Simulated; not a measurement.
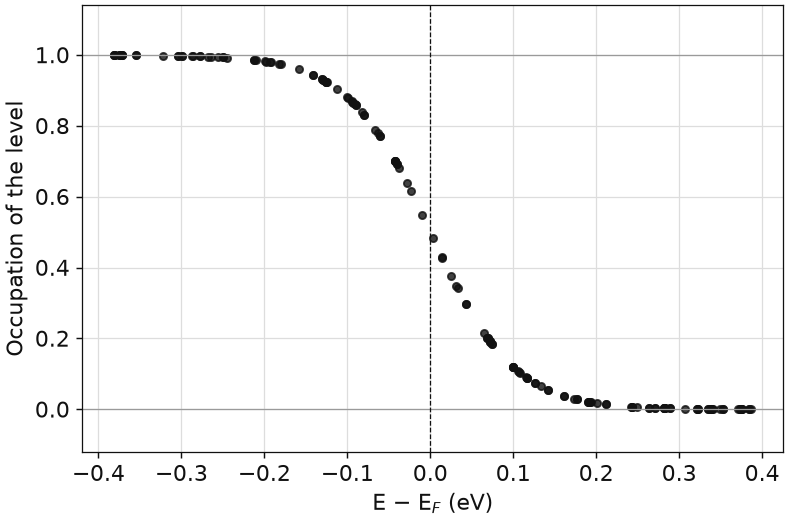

Occupations of the one-electron levels of the k mesh against their energy, from a run on LiFeN, space group P-6m2 (No. 187), 6 atoms in the cell, with the program.

### Which smearing scheme was used (Fermi-Dirac, Gaussian, Methfessel-Paxton or cold), and about what width?

Fermi-Dirac smearing with a width of 0.05 eV. The occupations stay between 0 and 1 and have long exponential tails; the slope at the Fermi level is 1/(4 × width).

The run behind this (6 atoms in its input) took 1.8 min on one thread of Arm Neoverse V2. The host was shared, so the time is rough. The program was a development build.
